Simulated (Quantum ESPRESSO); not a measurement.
# Carriers in BP, part 3 of 5

Aim: where do the bands of BP have their extrema, how heavy are electrons and holes, and what Seebeck coefficient follows?

Quantum ESPRESSO 7.5; DFT LDA, scalar-relativistic, plane waves, GBRV ultrasoft pseudopotentials.

So far, gap on the ground-state mesh (eV): step 2 (a first look on a coarse mesh) 1.30; step 3 (ground state) 1.19.

## Step 4: Bands over the whole zone

A mesh of 22×22×22 points at fixed density shows where the extrema lie and feeds the interpolation.

Input file nscf.in:

```
 &control
  verbosity = 'high'
    calculation='nscf',
    prefix='x',
    outdir='./tmp',
    pseudo_dir='./pseudo',
 /
 &system
  nbnd = 12
    ibrav=0,
    nat=2,
    ntyp=2,
    ecutwfc=40.0,
    ecutrho=240.0,
    occupations='fixed',
 /
 &electrons
  diago_full_acc = .true.
  diago_thr_init = 1.0d-9
    conv_thr=1.0d-12,
    mixing_beta=0.7,
    electron_maxstep=100,
 /
ATOMIC_SPECIES
 B      10.8100  B.upf
 P      30.9738  P.upf
CELL_PARAMETERS angstrom
     0.000000000    2.269000000    2.269000000
     2.269000000    0.000000000    2.269000000
     2.269000000    2.269000000    0.000000000
ATOMIC_POSITIONS crystal
 B      0.000000000   0.000000000   0.000000000
 P      0.250000000   0.250000000   0.250000000
K_POINTS automatic
 22 22 22 0 0 0
```

Command:

```
OMP_NUM_THREADS=1 mpirun -n 4 pw.x -nk 4 -in nscf.in > nscf.out
```

Log:

```text
[banner, memory and clock lines left out]
Program PWSCF v.7.5

     Atomic positions and unit cell read from directory:
     ./tmp/x.save/

     Message from routine setup:
     using ibrav=0 with symmetry is DISCOURAGED, use correct ibrav instead

     G-vector sticks info

     bravais-lattice index     =            0
     lattice parameter (alat)  =       6.0638  a.u.
     unit-cell volume          =     157.6631 (a.u.)^3
     number of atoms/cell      =            2
     number of atomic types    =            2
     number of electrons       =         8.00
     number of Kohn-Sham states=           12
     kinetic-energy cutoff     =      40.0000  Ry
     charge density cutoff     =     240.0000  Ry
     Exchange-correlation=  SLA  PZ   NOGX NOGC
                           (   1   1   0   0   0   0   0)

     celldm(1)=   6.063849  celldm(2)=   0.000000  celldm(3)=   0.000000
     celldm(4)=   0.000000  celldm(5)=   0.000000  celldm(6)=   0.000000

     crystal axes: (cart. coord. in units of alat)
               a(1) = (   0.000000   0.707107   0.707107 )
               a(2) = (   0.707107   0.000000   0.707107 )
               a(3) = (   0.707107   0.707107   0.000000 )

     reciprocal axes: (cart. coord. in units 2 pi/alat)
               b(1) = ( -0.707107  0.707107  0.707107 )
               b(2) = (  0.707107 -0.707107  0.707107 )
               b(3) = (  0.707107  0.707107 -0.707107 )

     PseudoPot. # 1 for B  read from file:
     ./pseudo/B.upf
     Pseudo is Ultrasoft + core correction, Zval =  3.0
     Using radial grid of  781 points,  4 beta functions with:
                l(1) =   0
                l(2) =   0
                l(3) =   1
                l(4) =   1
     Q(r) pseudized with  8 coefficients,  rinner =    1.100   1.100   1.100

     PseudoPot. # 2 for P  read from file:
     ./pseudo/P.upf
     Pseudo is Ultrasoft + core correction, Zval =  5.0
     Using radial grid of  903 points,  6 beta functions with:
                l(1) =   0
                l(2) =   0
                l(3) =   1
                l(4) =   1
                l(5) =   2
                l(6) =   2
     Q(r) pseudized with  8 coefficients,  rinner =    1.300   1.300   1.300
                                                       1.300   1.300

     atomic species   valence    mass     pseudopotential
     B                 3.00    10.81000     B ( 1.00)
     P                 5.00    30.97380     P ( 1.00)

     24 Sym. Ops. (no inversion) found

   Cartesian axes

     site n.     atom                  positions (alat units)
         1        B      tau(   1) = (   0.0000000   0.0000000   0.0000000  )
         2        P      tau(   2) = (   0.3535534   0.3535534   0.3535534  )

   Crystallographic axes

     site n.     atom                  positions (cryst. coord.)
         1        B      tau(   1) = (  0.0000000  0.0000000  0.0000000  )
         2        P      tau(   2) = (  0.2500000  0.2500000  0.2500000  )

     number of k points=   328
                       cart. coord. in units 2pi/alat
        k(    1) = (   0.0000000   0.0000000   0.0000000), wk =   0.0001878
        k(    2) = (   0.0321412   0.0321412  -0.0321412), wk =   0.0015026
        k(    3) = (   0.0642824   0.0642824  -0.0642824), wk =   0.0015026
        k(    4) = (   0.0964237   0.0964237  -0.0964237), wk =   0.0015026
        k(    5) = (   0.1285649   0.1285649  -0.1285649), wk =   0.0015026
        k(    6) = (   0.1607061   0.1607061  -0.1607061), wk =   0.0015026
        [...]

                       cryst. coord.
        k(    1) = (   0.0000000   0.0000000   0.0000000), wk =   0.0001878
        k(    2) = (   0.0000000   0.0000000   0.0454545), wk =   0.0015026
        k(    3) = (   0.0000000   0.0000000   0.0909091), wk =   0.0015026
        k(    4) = (   0.0000000   0.0000000   0.1363636), wk =   0.0015026
        k(    5) = (   0.0000000   0.0000000   0.1818182), wk =   0.0015026
        k(    6) = (  -0.0000000  -0.0000000   0.2272727), wk =   0.0015026
        [...]

     Dense  grid:     9841 G-vectors     FFT dimensions: (  30,  30,  30)

     Smooth grid:     5329 G-vectors     FFT dimensions: (  25,  25,  25)

     Dynamical RAM for                 wfc:       0.12 MB

     Dynamical RAM for     wfc (w. buffer):       0.12 MB

     Dynamical RAM for           str. fact:       0.30 MB

     Dynamical RAM for           local pot:       0.00 MB

     Dynamical RAM for          nlocal pot:       0.27 MB

     Dynamical RAM for                qrad:       2.49 MB

     Dynamical RAM for          rho,v,vnew:       1.07 MB

     Dynamical RAM for           G-vectors:       0.60 MB

     Dynamical RAM for          h,s,v(r/c):       0.03 MB

     Dynamical RAM for          <psi|beta>:       0.00 MB

     Dynamical RAM for                 psi:       0.25 MB

     Dynamical RAM for                hpsi:       0.25 MB

     Dynamical RAM for                spsi:       0.25 MB

     Dynamical RAM for      wfcinit/wfcrot:       0.25 MB

     Dynamical RAM for           addusdens:       7.13 MB

     The potential is recalculated from file :
     ./tmp/x.save/charge-density

     Starting wfcs are    8 randomized atomic wfcs +    4 random wfcs

     Band Structure Calculation
     Davidson diagonalization with overlap

     Computing kpt #:     1  of    82 on this pool

     Computing kpt #:     2  of    82 on this pool

     Computing kpt #:     3  of    82 on this pool

     Computing kpt #:     4  of    82 on this pool

     Computing kpt #:     5  of    82 on this pool

     Computing kpt #:     6  of    82 on this pool

     Computing kpt #:     7  of    82 on this pool

     Computing kpt #:     8  of    82 on this pool

     Computing kpt #:     9  of    82 on this pool

     Computing kpt #:    10  of    82 on this pool

     Computing kpt #:    11  of    82 on this pool

     Computing kpt #:    12  of    82 on this pool

     Computing kpt #:    13  of    82 on this pool

     Computing kpt #:    14  of    82 on this pool

     Computing kpt #:    15  of    82 on this pool

     Computing kpt #:    16  of    82 on this pool

[...]
Computing kpt #:    75  of    82 on this pool

     Computing kpt #:    76  of    82 on this pool

     Computing kpt #:    77  of    82 on this pool

     Computing kpt #:    78  of    82 on this pool

     Computing kpt #:    79  of    82 on this pool

     Computing kpt #:    80  of    82 on this pool

     Computing kpt #:    81  of    82 on this pool

     Computing kpt #:    82  of    82 on this pool

     ethr =  1.00E-09,  avg # of iterations = 63.0

     End of band structure calculation

          k = 0.0000 0.0000 0.0000 (   645 PWs)   bands (ev):

    -6.3866   9.0136   9.0136   9.0136  12.3873  12.3873  12.3873  16.3714
    20.2761  21.0604  21.0604  24.5422

          k = 0.0321 0.0321-0.0321 (   658 PWs)   bands (ev):

    -6.3493   8.6930   8.9451   8.9451  12.4812  12.4812  12.5232  16.4817
    20.4004  20.8698  20.8698  24.4332

          k = 0.0643 0.0643-0.0643 (   673 PWs)   bands (ev):

    -6.2378   7.9095   8.7649   8.7649  12.7302  12.7302  12.7686  16.7988
    20.4595  20.4595  20.7482  24.1861

          k = 0.0964 0.0964-0.0964 (   667 PWs)   bands (ev):

    -6.0528   6.9101   8.5238   8.5238  12.9396  13.0603  13.0603  17.2667
    20.0589  20.0589  21.2234  23.9926

     [... levels at further points cut ...]
          k =-0.7071 0.3214-0.0000 (   684 PWs)   bands (ev):

    -1.2860   1.0615   3.3522   3.5433  14.0690  15.1425  16.6455  16.7024
    21.6524  24.9899  25.1984  29.5189

     highest occupied, lowest unoccupied level (ev):     9.0136   10.1953

     XML data file, pseudopotentials, collected wavefunctions
```

Elapsed: 17 s, on 4 MPI ranks of Arm Neoverse V2, shared host; peak memory 0.08 GiB; 67 s of CPU time.

This step gave:

| Quantity | Value |
| --- | --- |
| gap on the band mesh | 1.182 eV |

## Step 5: Bands along a path

Eigenvalues along a path through the zone show the dispersion between the points of the mesh.

A path through the symmetry points, for the eye.

bands.in, as its differences from nscf.in of step 4:

```diff
@@ -2,3 +2,3 @@
   verbosity = 'high'
-    calculation='nscf',
+    calculation='bands',
     prefix='x',
@@ -33,3 +33,12 @@
  P      0.250000000   0.250000000   0.250000000
-K_POINTS automatic
- 22 22 22 0 0 0
+K_POINTS crystal
+ 50
+   0.000000000  0.000000000  0.000000000 1
+  -0.062500000 -0.062500000  0.000000000 1
+  -0.125000000 -0.125000000  0.000000000 1
+  -0.187500000 -0.187500000  0.000000000 1
+  -0.250000000 -0.250000000  0.000000000 1
+  -0.312500000 -0.312500000  0.000000000 1
+  -0.375000000 -0.375000000  0.000000000 1
+  -0.437500000 -0.437500000  0.000000000 1
+      [... 42 more points cut here ...]
```

Command:

```
OMP_NUM_THREADS=1 mpirun -n 4 pw.x -nk 4 -in bands.in > bands.out
```

Log:

```text
[banner, memory and clock lines left out]
Program PWSCF v.7.5

     Atomic positions and unit cell read from directory:
     ./tmp/x.save/

     Message from routine setup:
     using ibrav=0 with symmetry is DISCOURAGED, use correct ibrav instead

     G-vector sticks info

     bravais-lattice index     =            0
     lattice parameter (alat)  =       6.0638  a.u.
     unit-cell volume          =     157.6631 (a.u.)^3
     number of atoms/cell      =            2
     number of atomic types    =            2
     number of electrons       =         8.00
     number of Kohn-Sham states=           12
     kinetic-energy cutoff     =      40.0000  Ry
     charge density cutoff     =     240.0000  Ry
     Exchange-correlation=  SLA  PZ   NOGX NOGC
                           (   1   1   0   0   0   0   0)

     celldm(1)=   6.063849  celldm(2)=   0.000000  celldm(3)=   0.000000
     celldm(4)=   0.000000  celldm(5)=   0.000000  celldm(6)=   0.000000

     crystal axes: (cart. coord. in units of alat)
               a(1) = (   0.000000   0.707107   0.707107 )
               a(2) = (   0.707107   0.000000   0.707107 )
               a(3) = (   0.707107   0.707107   0.000000 )

     reciprocal axes: (cart. coord. in units 2 pi/alat)
               b(1) = ( -0.707107  0.707107  0.707107 )
               b(2) = (  0.707107 -0.707107  0.707107 )
               b(3) = (  0.707107  0.707107 -0.707107 )

     PseudoPot. # 1 for B  read from file:
     ./pseudo/B.upf
     Pseudo is Ultrasoft + core correction, Zval =  3.0
     Using radial grid of  781 points,  4 beta functions with:
                l(1) =   0
                l(2) =   0
                l(3) =   1
                l(4) =   1
     Q(r) pseudized with  8 coefficients,  rinner =    1.100   1.100   1.100

     PseudoPot. # 2 for P  read from file:
     ./pseudo/P.upf
     Pseudo is Ultrasoft + core correction, Zval =  5.0
     Using radial grid of  903 points,  6 beta functions with:
                l(1) =   0
                l(2) =   0
                l(3) =   1
                l(4) =   1
                l(5) =   2
                l(6) =   2
     Q(r) pseudized with  8 coefficients,  rinner =    1.300   1.300   1.300
                                                       1.300   1.300

     atomic species   valence    mass     pseudopotential
     B                 3.00    10.81000     B ( 1.00)
     P                 5.00    30.97380     P ( 1.00)

     24 Sym. Ops. (no inversion) found

   Cartesian axes

     site n.     atom                  positions (alat units)
         1        B      tau(   1) = (   0.0000000   0.0000000   0.0000000  )
         2        P      tau(   2) = (   0.3535534   0.3535534   0.3535534  )

   Crystallographic axes

     site n.     atom                  positions (cryst. coord.)
         1        B      tau(   1) = (  0.0000000  0.0000000  0.0000000  )
         2        P      tau(   2) = (  0.2500000  0.2500000  0.2500000  )

     number of k points=    50
                       cart. coord. in units 2pi/alat
        k(    1) = (   0.0000000   0.0000000   0.0000000), wk =   0.0400000
        k(    2) = (   0.0000000   0.0000000  -0.0883883), wk =   0.0400000
        k(    3) = (   0.0000000   0.0000000  -0.1767767), wk =   0.0400000
        k(    4) = (  -0.0000000   0.0000000  -0.2651650), wk =   0.0400000
        k(    5) = (   0.0000000   0.0000000  -0.3535534), wk =   0.0400000
        k(    6) = (   0.0000000  -0.0000000  -0.4419417), wk =   0.0400000
        [...]

                       cryst. coord.
        k(    1) = (   0.0000000   0.0000000   0.0000000), wk =   0.0400000
        k(    2) = (  -0.0625000  -0.0625000   0.0000000), wk =   0.0400000
        k(    3) = (  -0.1250000  -0.1250000   0.0000000), wk =   0.0400000
        k(    4) = (  -0.1875000  -0.1875000   0.0000000), wk =   0.0400000
        k(    5) = (  -0.2500000  -0.2500000   0.0000000), wk =   0.0400000
        k(    6) = (  -0.3125000  -0.3125000   0.0000000), wk =   0.0400000
        [...]

     Dense  grid:     9841 G-vectors     FFT dimensions: (  30,  30,  30)

     Smooth grid:     5329 G-vectors     FFT dimensions: (  25,  25,  25)

     Dynamical RAM for                 wfc:       0.12 MB

     Dynamical RAM for     wfc (w. buffer):       0.12 MB

     Dynamical RAM for           str. fact:       0.30 MB

     Dynamical RAM for           local pot:       0.00 MB

     Dynamical RAM for          nlocal pot:       0.27 MB

     Dynamical RAM for                qrad:       2.49 MB

     Dynamical RAM for          rho,v,vnew:       1.07 MB

     Dynamical RAM for           G-vectors:       0.60 MB

     Dynamical RAM for          h,s,v(r/c):       0.03 MB

     Dynamical RAM for          <psi|beta>:       0.00 MB

     Dynamical RAM for                 psi:       0.25 MB

     Dynamical RAM for                hpsi:       0.25 MB

     Dynamical RAM for                spsi:       0.25 MB

     Dynamical RAM for      wfcinit/wfcrot:       0.25 MB

     Dynamical RAM for           addusdens:       7.13 MB

     The potential is recalculated from file :
     ./tmp/x.save/charge-density

     Starting wfcs are    8 randomized atomic wfcs +    4 random wfcs

     Band Structure Calculation
     Davidson diagonalization with overlap

     Computing kpt #:     1  of    13 on this pool

     Computing kpt #:     2  of    13 on this pool

     Computing kpt #:     3  of    13 on this pool

     Computing kpt #:     4  of    13 on this pool

     Computing kpt #:     5  of    13 on this pool

     Computing kpt #:     6  of    13 on this pool

     Computing kpt #:     7  of    13 on this pool

     Computing kpt #:     8  of    13 on this pool

     Computing kpt #:     9  of    13 on this pool

     Computing kpt #:    10  of    13 on this pool

     Computing kpt #:    11  of    13 on this pool

     Computing kpt #:    12  of    13 on this pool

     Computing kpt #:    13  of    13 on this pool

     ethr =  1.00E-09,  avg # of iterations = 60.5

     End of band structure calculation

          k = 0.0000 0.0000 0.0000 (   645 PWs)   bands (ev):

    -6.3866   9.0136   9.0136   9.0136  12.3873  12.3873  12.3873  16.3714
    20.2761  21.0604  21.0604  24.5422

          k = 0.0000 0.0000-0.0884 (   665 PWs)   bands (ev):

    -6.2927   8.6272   8.6272   8.6955  12.1939  12.8754  12.8754  16.5980
    20.1942  20.5917  21.1600  24.7259

          k = 0.0000 0.0000-0.1768 (   665 PWs)   bands (ev):

    -6.0120   7.8399   7.8399   7.8565  11.7466  13.9633  13.9633  16.5716
    19.3299  21.4517  21.4574  25.2750

          k =-0.0000 0.0000-0.2652 (   677 PWs)   bands (ev):

    -5.5480   6.7004   7.0172   7.0172  11.2356  15.2734  15.2734  15.3562
    19.9193  21.9458  22.6964  26.1744

     [... levels at further points cut ...]
          k = 0.0000 0.0000-0.7071 (   692 PWs)   bands (ev):

    -1.5607   0.5264   4.9057   4.9057  10.3156  10.5556  20.9624  20.9624
    23.9961  25.4719  26.7716  26.7716

     XML data file, pseudopotentials, collected wavefunctions
```

Elapsed: 3.1 s, on 4 MPI ranks; peak memory 0.08 GiB; 12 s of CPU time.

The electronic bands at the labelled points (eV, zero at the Fermi or highest occupied level of the dense run; v1 is the highest filled band, c1 the lowest empty one):

```csv
point,v3,v2,v1,c1,c2,c3
Γ,0.00,0.00,0.00,3.37,3.37,3.37
X,-8.49,-4.11,-4.11,1.30,1.54,11.95
U,-8.06,-6.25,-3.50,2.08,5.91,9.63
jump to K,-8.06,-6.25,-3.50,2.08,5.91,9.63
Γ,0.00,0.00,0.00,3.37,3.37,3.37
L,-9.01,-1.75,-1.75,3.77,4.67,4.67
W,-7.94,-5.69,-5.49,5.24,6.65,7.16
X,-8.49,-4.11,-4.11,1.30,1.54,11.95
```

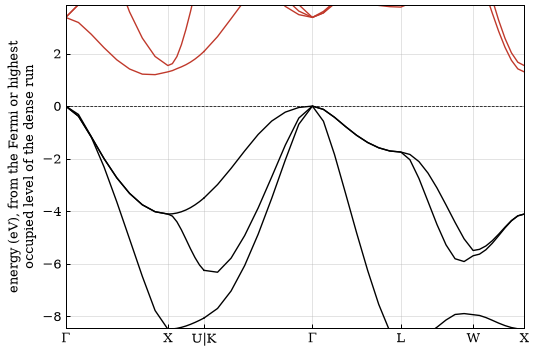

Electronic bands along the path; lines of filled and empty bands in two colours.

The path shows an indirect gap of 1.20 eV (valence top at Γ, conduction bottom between Γ and X). The least direct gap is 3.37 eV.

(Continued in part 4 of 5.)

[Launcher and loader lines and one remark on files are left out of these logs.]

[Logs are printed without paths, hosts, clocks, repeated set-up lines and the standing remarks that a program may print on its own settings, such as how far it seeks lower states.]

[Hosts, paths, dates, database ids (printed as entryN), source tags and the programs' standing remarks are cut or masked in the printed files.]
